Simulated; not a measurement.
# BClH5NSi: a spread of methods and bases, part 2 of 2

Gaussian basis; the settings change from run to run. The steps go on from the part before.

### 7 PBE0-DH/def2-mTZVP

Options: charge +1, multiplicity 2, a grid of angular degree 23, the search for lower states set to off.

in.yaml reads:

```yaml
crystal:
  periodic: [false, false, false]
  atoms:
    - {symbol: B, position_ang: [-0.691037, 1.204871, -0.772386]}
    - {symbol: Si, position_ang: [0.579938, -0.116153, -0.140974]}
    - {symbol: N, position_ang: [0.549172, -0.816606, 1.395195]}
    - {symbol: Cl, position_ang: [-0.974536, -0.812512, -1.558068]}
    - {symbol: H, position_ang: [-0.436236, 1.876984, -1.723143]}
    - {symbol: H, position_ang: [-1.663459, 1.411558, -0.110207]}
    - {symbol: H, position_ang: [1.844537, -0.526787, -0.788315]}
    - {symbol: H, position_ang: [1.069029, -1.645662, 1.629496]}
    - {symbol: H, position_ang: [-0.188908, -0.621992, 2.051303]}
basis:
  gaussian: {orbitals: def2-mTZVP, final_grid: {core_spheres: 8, valence_spheres: 7, degree: 23}}
total_charge: 1
magnetization: {spin_polarized: true, initial_magnetization: 1}
hamiltonian: {xc: {name: PBE0-DH}}
scf: {lower_state_search: off}
output: {forces: true}
```

On the command line:

```console
dft run in.yaml --threads 2 --pin off --events-out ev --progress --plain --max-ram 4352MiB
```

The program printed, cut to the lines that bear on the results:

```text
Functional definition: PBE0-DH
  name "PBE0-DH"
  cite "Brémond & Adamo, J. Chem. Phys. 135, 024106 (2011) doi:10.1063/1.3604569"
  cite "Perdew, Burke & Ernzerhof, Phys. Rev. Lett. 77, 3865 (1996) doi:10.1103/PhysRevLett.77.3865"
[...]
877 factors; integrals over basis functions are off by at most 1.1e-3 eV
[...]
mean field -22626.37424622 eV, -831.5039168412 hartree, gradient 5.0e-6 eV, S^2 0.764665; 0 other end points of the search recorded, 0 dependent functions left out
12 core orbitals not correlated: weight in the atoms' cores, before any rotation towards them, 1.000 or more for the frozen orbitals, at most 0.000 for the correlated occupied ones
reference -22626.37426583 eV, -831.5039175618 hartree; 12, 11 occupied and 73, 74 virtual orbitals, 877 factors
second order -16.24826604 eV of doubles, -0.00000000 eV of singles
[...]
Total energy: -22628.40529908 eV, -831.5785566572 hartree
Atom 0 at    -0.691037     1.204871    -0.772386 Å, force    -2.732039     1.140531    -1.591871 eV/Å
Atom 1 at     0.579938    -0.116153    -0.140974 Å, force     1.848972    -2.856522     0.189102 eV/Å
Atom 2 at     0.549172    -0.816606     1.395195 Å, force    -1.084345     0.574080    -0.802802 eV/Å
Atom 3 at    -0.974536    -0.812512    -1.558068 Å, force     0.501135     1.101980     1.000983 eV/Å
Atom 4 at    -0.436236     1.876984    -1.723143 Å, force     0.683585    -0.185426     0.342525 eV/Å
Atom 5 at    -1.663459     1.411558    -0.110207 Å, force     0.537259    -0.187850     0.387797 eV/Å
Atom 6 at     1.844537    -0.526787    -0.788315 Å, force    -0.224224     0.426969    -0.032704 eV/Å
Atom 7 at     1.069029    -1.645662     1.629496 Å, force     0.675618     0.133152     0.263276 eV/Å
Atom 8 at    -0.188908    -0.621992     2.051303 Å, force    -0.205960    -0.146914     0.243696 eV/Å
Dipole moment:     0.325815     0.056888     0.622485 e Å
Checks for a lower state left out: starts, cluster_reference, orbital_swaps, neighbouring_geometries, increment
```

It took 4.8 s on 2 threads of AMD EPYC 9B14, shared host.

Largest force 3.408 eV/Å, ⟨S²⟩ 0.765.

### 8 B3LYP/aug-cc-pVTZ

Options: atoms shaken by 0.03 Å, D4 dispersion.

in.yaml reads:

```yaml
crystal:
  periodic: [false, false, false]
  atoms:
    - {symbol: B, position_ang: [-0.721528, 1.219148, -0.748596]}
    - {symbol: Si, position_ang: [0.615585, -0.036015, -0.142189]}
    - {symbol: N, position_ang: [0.582960, -0.846311, 1.455409]}
    - {symbol: Cl, position_ang: [-0.984588, -0.807233, -1.546289]}
    - {symbol: H, position_ang: [-0.422566, 1.906633, -1.739120]}
    - {symbol: H, position_ang: [-1.632728, 1.427202, -0.162215]}
    - {symbol: H, position_ang: [1.861880, -0.555153, -0.824249]}
    - {symbol: H, position_ang: [1.063444, -1.639295, 1.638837]}
    - {symbol: H, position_ang: [-0.167687, -0.592513, 2.044861]}
basis:
  gaussian: {orbitals: aug-cc-pVTZ}
hamiltonian: {xc: {name: B3LYP}, dispersion: d4}
output: {forces: true}
```

Launched as before.

The program printed, cut to the lines that bear on the results:

```text
Functional definition: B3LYP
  name "B3LYP"
  cite "Stephens, Devlin, Chabalowski & Frisch, J. Phys. Chem. 98, 11623 (1994) doi:10.1021/j100096a001"
  cite "Becke, Phys. Rev. A 38, 3098 (1988) doi:10.1103/PhysRevA.38.3098"
  cite "Lee, Yang & Parr, Phys. Rev. B 37, 785 (1988) doi:10.1103/PhysRevB.37.785"
  cite "Vosko, Wilk & Nusair, Can. J. Phys. 58, 1200 (1980) doi:10.1139/p80-159"
[...]
1468 factors; their error is unknown
[...]
mean field -22651.81924422 eV, -832.4390032704 hartree, gradient 4.9e-5 eV, S^2 0.000000; 0 other end points of the search recorded, 0 dependent functions left out
[...]
reference -22651.81955786 eV, -832.4390147965 hartree; 24, 24 occupied and 283, 283 virtual orbitals, 1468 factors
Total energy: -22652.14451860 eV, -832.4509568835 hartree
Atom 0 at    -0.721528     1.219148    -0.748596 Å, force     2.192496     0.495495    -2.415075 eV/Å
Atom 1 at     0.615585    -0.036015    -0.142189 Å, force     0.609334    -1.843828     1.631843 eV/Å
Atom 2 at     0.582960    -0.846311     1.455409 Å, force    -1.045495     4.055505    -3.352810 eV/Å
Atom 3 at    -0.984588    -0.807233    -1.546289 Å, force    -0.052675    -0.018566    -0.037282 eV/Å
Atom 4 at    -0.422566     1.906633    -1.739120 Å, force    -0.304848    -0.613754     0.917869 eV/Å
Atom 5 at    -1.632728     1.427202    -0.162215 Å, force    -1.945818     0.432712     1.372610 eV/Å
Atom 6 at     1.861880    -0.555153    -0.824249 Å, force    -0.437860     0.425265     0.264486 eV/Å
Atom 7 at     1.063444    -1.639295     1.638837 Å, force     1.522272    -2.794394     0.822902 eV/Å
Atom 8 at    -0.167687    -0.592513     2.044861 Å, force    -0.537407    -0.138435     0.795458 eV/Å
Dipole moment:     0.290422    -0.147520     0.428526 e Å
```

It took 8.5 s on 2 threads of AMD EPYC 9B14, shared host; peak memory 1.1 GiB.

Largest force 5.365 eV/Å, dipole 2.59 D.

### 9 PBE0-DH/cc-pVTZ

Options: multiplicity 3.

in.yaml reads:

```yaml
crystal:
  periodic: [false, false, false]
  atoms:
    - {symbol: B, position_ang: [-0.691037, 1.204871, -0.772386]}
    - {symbol: Si, position_ang: [0.579938, -0.116153, -0.140974]}
    - {symbol: N, position_ang: [0.549172, -0.816606, 1.395195]}
    - {symbol: Cl, position_ang: [-0.974536, -0.812512, -1.558068]}
    - {symbol: H, position_ang: [-0.436236, 1.876984, -1.723143]}
    - {symbol: H, position_ang: [-1.663459, 1.411558, -0.110207]}
    - {symbol: H, position_ang: [1.844537, -0.526787, -0.788315]}
    - {symbol: H, position_ang: [1.069029, -1.645662, 1.629496]}
    - {symbol: H, position_ang: [-0.188908, -0.621992, 2.051303]}
basis:
  gaussian: {orbitals: cc-pVTZ}
magnetization: {spin_polarized: true, initial_magnetization: 2}
hamiltonian: {xc: {name: PBE0-DH}}
output: {forces: true}
```

Launched as before.

The program printed, cut to the lines that bear on the results:

```text
Functional definition: PBE0-DH
  name "PBE0-DH"
  cite "Brémond & Adamo, J. Chem. Phys. 135, 024106 (2011) doi:10.1063/1.3604569"
  cite "Perdew, Burke & Ernzerhof, Phys. Rev. Lett. 77, 3865 (1996) doi:10.1103/PhysRevLett.77.3865"
[...]
1139 factors; integrals over basis functions are off by at most 8.4e-4 eV
[...]
mean field -22632.12403809 eV, -831.7152177950 hartree, gradient 8.7e-6 eV, S^2 2.010248; 2 other end points of the search recorded, 0 dependent functions left out
12 core orbitals not correlated: weight in the atoms' cores, before any rotation towards them, 1.000 or more for the frozen orbitals, at most 0.000 for the correlated occupied ones
reference -22632.12405960 eV, -831.7152185858 hartree; 13, 11 occupied and 173, 175 virtual orbitals, 1139 factors
second order -21.34737151 eV of doubles, -0.00000000 eV of singles
[...]
Total energy: -22634.79248104 eV, -831.8132812650 hartree
Atom 0 at    -0.691037     1.204871    -0.772386 Å, force    -1.435605     3.085940    -0.116994 eV/Å
Atom 1 at     0.579938    -0.116153    -0.140974 Å, force     1.399817    -0.591640     0.439605 eV/Å
Atom 2 at     0.549172    -0.816606     1.395195 Å, force    -0.691784     0.031003     0.180982 eV/Å
Atom 3 at    -0.974536    -0.812512    -1.558068 Å, force    -0.523117    -2.687957    -1.032143 eV/Å
Atom 4 at    -0.436236     1.876984    -1.723143 Å, force     0.702752    -0.160166     0.254636 eV/Å
Atom 5 at    -1.663459     1.411558    -0.110207 Å, force     0.545834    -0.056680     0.625001 eV/Å
Atom 6 at     1.844537    -0.526787    -0.788315 Å, force    -0.169266     0.255913    -0.145903 eV/Å
Atom 7 at     1.069029    -1.645662     1.629496 Å, force     0.076565     0.252475    -0.092991 eV/Å
Atom 8 at    -0.188908    -0.621992     2.051303 Å, force     0.094804    -0.128888    -0.112194 eV/Å
Dipole moment:     0.211287    -0.434936     0.468860 e Å
```

Run time: 21 s. Hardware: 2 threads of AMD EPYC 9B14, shared host; peak memory 0.98 GiB.

Largest force 3.406 eV/Å, dipole 3.24 D, ⟨S²⟩ 2.010.

### 10 wPBEh/ANO-RCC-VTZP

Options: charge +1, multiplicity 2, finite nuclei, the search for lower states set to off.

in.yaml: that of step 9 with these lines changed.

```diff
@@ -13,5 +13,7 @@
 basis:
-  gaussian: {orbitals: cc-pVTZ}
-magnetization: {spin_polarized: true, initial_magnetization: 2}
-hamiltonian: {xc: {name: PBE0-DH}}
+  gaussian: {orbitals: ANO-RCC-VTZP, nuclear_model: gaussian}
+total_charge: 1
+magnetization: {spin_polarized: true, initial_magnetization: 1}
+hamiltonian: {xc: {name: wPBEh}}
+scf: {lower_state_search: off}
 output: {forces: true}
```

Same command.

The program printed, cut to the lines that bear on the results:

```text
Functional definition: wPBEh
  name "wPBEh"
  cite "Heyd, Scuseria & Ernzerhof, J. Chem. Phys. 118, 8207 (2003) doi:10.1063/1.1564060"
  cite "Krukau, Vydrov, Izmaylov & Scuseria, J. Chem. Phys. 125, 224106 (2006) doi:10.1063/1.2404663"
  cite "Heyd & Scuseria, J. Chem. Phys. 120, 7274 (2004) doi:10.1063/1.1668634"
  cite "Ernzerhof & Perdew, J. Chem. Phys. 109, 3313 (1998) doi:10.1063/1.476928"
  cite "Perdew, Burke & Ernzerhof, Phys. Rev. Lett. 77, 3865 (1996) doi:10.1103/PhysRevLett.77.3865"
  parent pbe
[...]
1525 factors; their error is unknown
115 factors; integrals over basis functions are off by at most 1.0e-6 eV
[...]
mean field -22688.68850039 eV, -833.7939234438 hartree, gradient 5.2e-6 eV, S^2 0.759116; 0 other end points of the search recorded, 0 dependent functions left out
[...]
Atom 0 at    -0.691037     1.204871    -0.772386 Å, force    -2.555412     1.088068    -1.501483 eV/Å
Atom 1 at     0.579938    -0.116153    -0.140974 Å, force     1.645472    -2.637608     0.068973 eV/Å
Atom 2 at     0.549172    -0.816606     1.395195 Å, force    -0.997476     0.444287    -0.588988 eV/Å
Atom 3 at    -0.974536    -0.812512    -1.558068 Å, force     0.500943     1.023126     0.981610 eV/Å
Atom 4 at    -0.436236     1.876984    -1.723143 Å, force     0.692567    -0.117819     0.209065 eV/Å
Atom 5 at    -1.663459     1.411558    -0.110207 Å, force     0.412646    -0.175364     0.455486 eV/Å
Atom 6 at     1.844537    -0.526787    -0.788315 Å, force    -0.126531     0.380249    -0.068497 eV/Å
Atom 7 at     1.069029    -1.645662     1.629496 Å, force     0.648050     0.116264     0.235490 eV/Å
Atom 8 at    -0.188908    -0.621992     2.051303 Å, force    -0.220260    -0.121203     0.208345 eV/Å
Dipole moment:     0.297872     0.036694     0.579603 e Å
Checks for a lower state left out: stability, starts, cluster_reference, orbital_swaps, neighbouring_geometries, increment
```

It took 11 s on 2 threads of AMD EPYC 9B14, shared host; peak memory 0.82 GiB.

Largest force 3.157 eV/Å, ⟨S²⟩ 0.759.

### 11 The runs in one table

| level | charge | multiplicity | geometry | functions | energy (eV) | time |
| --- | --- | --- | --- | --- | --- | --- |
| wB97X/x2c-TZVPPall | -1 | 2 | relaxed | 216 | -22704.855 | 1.7 min |
| revPBE0/cc-pVTZ | 1 | 2 | relaxed | 198 | -22637.340 | 7.5 s |
| B3LYP5/def2-TZVPD | 0 | 1 | relaxed | 208 | -22647.076 | 18 s |
| PBE0-DH/aug-pcseg-2 | 0 | 1 | relaxed, point charge | 307 | -22640.233 | 12 s |
| wB97X/cc-pVTZ | 1 | 2 | scaled | 198 | -22633.321 | 10 s |
| PBE0-DH/def2-mTZVP | 1 | 2 | relaxed | 97 | -22628.405 | 4.8 s |
| B3LYP/aug-cc-pVTZ | 0 | 1 | shaken | 307 | -22652.145 | 8.5 s |
| PBE0-DH/cc-pVTZ | 0 | 3 | relaxed | 198 | -22634.792 | 21 s |
| wPBEh/ANO-RCC-VTZP | 1 | 2 | relaxed | 198 | -22688.689 | 11 s |

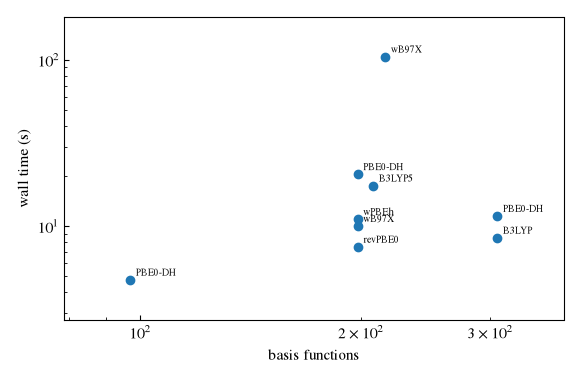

Wall time against the number of basis functions (shared host).

### 12 What came out

What follows sums up all 2 parts.

```
quantity                        value
    runs                            9
quickest    PBE0-DH/def2-mTZVP, 4.8 s
 slowest  wB97X/x2c-TZVPPall, 1.7 min
```

**Reading.** The runs differ in state or geometry as well as level, so their energies can't be set against each other. Run time spans a factor of 22, from PBE0-DH/def2-mTZVP to wB97X/x2c-TZVPPall. The jobs differ in tasks and options as well as level. At the PBE0-D4/def2-TZVP geometry and in the same state, runs without warnings or point charges leave forces up to 0.48 eV/Å (B3LYP5/def2-TZVPD), against 5.4 eV/Å where the atoms were moved.
